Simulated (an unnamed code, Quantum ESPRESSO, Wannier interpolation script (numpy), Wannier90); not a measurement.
# WC: Hall conductivities by two programs, part 2 of 2

The same cell of WC goes through two programs. Which numbers are robust?

unnamed code, and Quantum ESPRESSO with Wannier90; PBE, plane waves, spinors with spin–orbit coupling; Wannier interpolation.

So far. Step 4 (Interpolation on dense meshes): On the meshes from coarse to fine the spin Hall component z:xy at 100 K reads -132, -81 and -96 (hbar/e) S/cm. The last step changes it by about 16 %, so the sum is not converged. Step 5 (SCF on spinors, Quantum ESPRESSO): The run, held to time reversal, converged; its Fermi energy lies at 20.67 eV on this program's zero.

## (9) Interpolation on dense meshes

Level of this step: Wannier interpolation of PBE plane-wave DFT on spinors with spin-orbit coupling, PseudoDojo norm-conserving fully relativistic potentials; rigid bands, intrinsic parts (Wannier interpolation script (numpy)).

The same sums are made on Wannier90's model.

A script takes Wannier90's subspace and gauge as they are, with no iterations of its own, and reads the exact spin matrices. Pairs of states closer than 0.02 eV are damped in the spin and orbital sums (the key broadening serves the optics alone). Meshes are rounded to multiples of the Wannier mesh, and the results are averaged over the point group, which imposes its zeros and equalities. The key l_leaves_out drops the listed p shells from the orbital operator. 

Contents of berry.in:

```
seed = w
model = wannier90
reduce_mesh = true
fermi_energy = 20.66551
temperature = 100
threads = 2
electrons = 10
meshes = 30 30 30  65 65 65  95 95 95
outer_window = 5.9 64.59
frozen_window = 5.9 23.67
l_leaves_out = 2  # p shells of the metals
broadening = 0.05
plane = -0.0 -0.5 -0.5  0 1 0  0 0 1
plane_points = 61
node_window = 0.2
node_mesh = 14
```

The run is started by

```console
python berry.py berry.in
```

The program printed:

```text
Wannier interpolation of Berry-phase quantities

 bands 54, functions 26, k-points 125 (5 5 5), neighbours 8
 states in the outer window: 46 to 53; frozen: 10 to 14
 subspace: Omega_I = 18.5738 A^2 [...]; least singular value of the projections 5.22e-02; [...]; share on the trial orbitals 0.9760
 total spread 23.2211 A^2
   n      centre (A)                     spread (A^2)
   1    0.3946   -0.3999   -0.4401     1.0795
   2    0.3373   -0.4503    0.3938     1.0906
   3    0.3991   -0.3751    0.4580     1.0760
   4    0.3585   -0.3822   -0.4638     1.0800
   5   -0.4881   -0.2801   -0.4535     1.0713
   6   -0.4963   -0.2783    0.4409     1.0705
[...]
sums are averaged over 24 operations of the point group (12 with time reversal)
 Fermi level of the model for 10 electrons at 100 K: 20.5909 eV (-75 meV from the typed one)
 model ready after 10 s

 anomalous Hall conductivity at the Fermi level (S/cm)
   mesh            T = 0: yz          zx          xy    |  T: yz          zx          xy       seconds   points summed
   30   30   30          0.0         0.0         0.0  |         0.0         0.0         0.0      18.4     27000
   65   65   65          0.0         0.0         0.0  |         0.0         0.0         0.0      12.7     18375
   95   95   95          0.0         0.0         0.0  |         0.0         0.0         0.0      34.0     50000
 mesh 30 30 30: spin Hall z:xy x:yz y:zx    -143.9    -194.1      47.9; orbital    2875.1    2113.9    1993.5; Nernst   0.000   0.000   0.000
 mesh 65 65 65: spin Hall z:xy x:yz y:zx    -102.0    -115.8      48.8; orbital    2881.1    2110.8    1998.2; Nernst   0.000   0.000   0.000
 mesh 95 95 95: spin Hall z:xy x:yz y:zx    -112.2    -131.7      67.3; orbital    2878.4    2109.7    1995.1; Nernst   0.000   0.000   0.000
 largest part removed by the averaging on the shifted mesh 30 30 30 (noise of model and mesh): ahc 1, shc 47, ohc 14

 at the Fermi level, T = 100 K: states below 10.000, density of states 0.280 /eV a cell
[...]
plasma energies xx yy zz (eV):    2.942    2.942    3.008
[...]
spin Hall conductivity ((hbar/e) S/cm); rows current, columns field
   x         0.0        0.0        0.0
             0.0        0.0     -131.7
             0.0      -67.3        0.0
   y         0.0        0.0      131.7
             0.0        0.0        0.0
            67.3        0.0        0.0
   z         0.0     -112.2        0.0
           112.2        0.0        0.0
             0.0        0.0        0.0
 orbital (atom-centred) Hall conductivity ((hbar/e) S/cm); rows current, columns field
   x         0.0        0.0        0.0
             0.0        0.0     2109.7
             0.0    -1995.1        0.0
   y         0.0        0.0    -2109.7
             0.0        0.0        0.0
          1995.1        0.0        0.0
   z         0.0     2878.4        0.0
         -2878.4        0.0        0.0
             0.0        0.0        0.0
[...]
curvature map on 61 x 61 points: largest |Omega| x y z (A^2)       18.8        5.1        8.2

 touching points of neighbouring bands within 0.2 eV: 9 found (1 s; the search isn't exhaustive)
    k (fractional)              lower band  E-EF (eV)  Chern number
   0.0248   0.0275  -0.0136        9      -0.177 line or unresolved
   0.0054   0.0027  -0.3415       10      -0.081 line or unresolved
  -0.0011  -0.0027   0.3600       10      -0.150 line or unresolved
  -0.0822   0.0944  -0.4976       11      -0.193 line or unresolved
   0.0006   0.4317  -0.4997        9      -0.143 line or unresolved
  -0.4536   0.4552   0.4999        9       0.095 line or unresolved
   0.4361  -0.4363  -0.4996        9      -0.093 line or unresolved
  -0.3337  -0.3317  -0.0525        9       0.020       -1
   0.3345   0.3330  -0.0562        9      -0.014       +1

 done after 80 s
```

Elapsed: 80 s, on 2 threads of Arm Neoverse V1, shared host; peak memory 0.37 GiB; 2.5 min of CPU time.

Counting electrons on the dense mesh moves the Fermi energy by -75 meV from the typed one; the mesh and smearing of the self-consistent run and the miss of the model all enter. All sums of the script use the moved value.

The model follows the run's bands within 1.5 eV of the Fermi energy to 16 meV r.m.s. and 84 meV at worst, inside the 50 and 400 meV that were set as limits.

On the meshes from coarse to fine the spin Hall component z:xy at 100 K reads -144, -102 and -112 (hbar/e) S/cm. The last step changes it by about 9 %.

## (10) The two chains compared

Potentials: norm-conserving in the unnamed code, norm-conserving in Quantum ESPRESSO (the same PseudoDojo files). Cutoffs 890 and 952.4 eV, self-consistent meshes 8×8×7 and 8×8×7, smearing 0.05 and 0.05 eV.

```csv
quantity,unnamed code,Quantum ESPRESSO
spin Hall conductivity ((hbar/e) S/cm),-96,-112
"miss along the path near the Fermi energy, r.m.s. (eV)",0.02351,0.0162
```

The runs together, line z:xy. The spin Hall conductivity, z:xy by shift of the Fermi energy, zero at the neutral filling; values in (hbar/e) S/cm:

```csv
shift of the Fermi energy (eV),unnamed code,Quantum ESPRESSO
-1.4,-245,-255
-1.2,-260,-272
-1.0,-406,-400
-0.8,-677,-694
-0.6,-660,-686
-0.4,-674,-700
-0.2,-350,-384
0.0,-96.5,-112
0.2,30.2,15.4
0.4,143,132
0.6,176,168
0.8,104,101
1.0,76.6,70.9
1.2,144,148
1.4,180,174
```

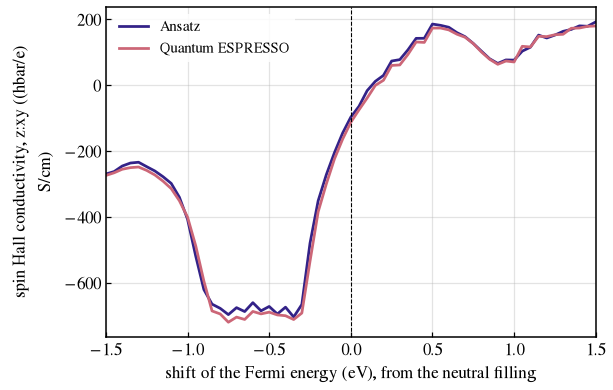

Spin Hall conductivity, z:xy against shift of the Fermi energy.

## (11) Outcome

```yaml
spin_hall_conductivity_dft: -96 (hbar/e) S/cm
spin_hall_conductivity_quantum_espresso: -112 (hbar/e) S/cm
```

The spin Hall conductivities, -96 and -112, differ by 14 % of the larger, about the size of the last mesh step (16). In doubt for the unnamed code: the spin Hall value (not converged in the mesh). In doubt for Quantum ESPRESSO: the spin Hall value (not converged in the mesh). Over the scan the two curves (z:xy) lie furthest apart at a shift of -0.25 eV (-480 against -534), which is 7.6 % of the larger curve's peak. Both models are summed by one script on like meshes, so this tests the states and the Wannier functions, not the sum. The spin operators differ too: projected for the unnamed code, exact for Quantum ESPRESSO. postw90, at 0 K, on coarse meshes and at the typed Fermi energy (+75 meV from the one used above), gives a spin Hall component z:xy of 8.9 on 20×20×20; sums at 0 K on such meshes scatter, so these are rough checks. The orbital Hall values in the logs, 2929 and 2878, use the same shells but different trial orbitals. Only the intrinsic part is computed; wherever there are carriers, scattering adds side-jump and skew parts of either sign.

[Logs and program files are shortened in this print: banners, set-up blocks, solver, clock and traceback lines can be left out without a mark of their own.]

[Logs are printed without paths, hosts, clocks, repeated set-up lines and the standing remarks that a program may print on its own settings, such as how far it seeks lower states.]

[Hosts, paths, dates, database ids (printed as entryN), source tags and the programs' standing remarks are cut or masked in the printed files.]

[Where a cell is said to come from a database of computed structures, the database is the Materials Project.]

[Lattice constants of own cells that a recipe calls measured were typed without a cited source.]

[This study's Quantum ESPRESSO runs used version 7.5.]
